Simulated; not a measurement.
# The band structure of MoS₂

A single layer of MoS₂ with a hexagonal cell, 3.1 Å from its lowest to its highest nuclei, with a = 3.141 Å in the plane. The bands below were taken from a PBEsol calculation with spin–orbit coupling by the program (a plane-wave cutoff of 420 eV and 10 × 10 × 1 k-points). Zero is the top of the valence band.

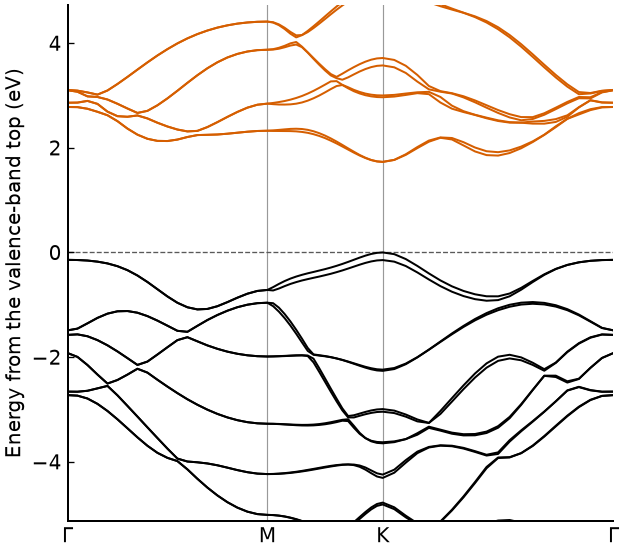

Both band edges lie at K on this path. The smallest gap on the path, 1.73 eV, is a vertical one to within 0.01 eV. PBEsol as a rule gives too small a gap, so the measured one is probably larger.

```
point  highest filled (eV)  lowest empty (eV)  difference (eV)
    Γ                −0.14               2.78             2.92
    M                −0.72               2.33             3.04
    K                 0.00               1.73             1.73
```

Measured cost: 3.1 min on 4 threads of Arm Neoverse V2, shared host (SCF, optical response and bands, PBEsol, spin-orbit, MoS2, 3 atoms, k-mesh 10×10×1, cutoff 420 eV, dense mesh 21×21×1).
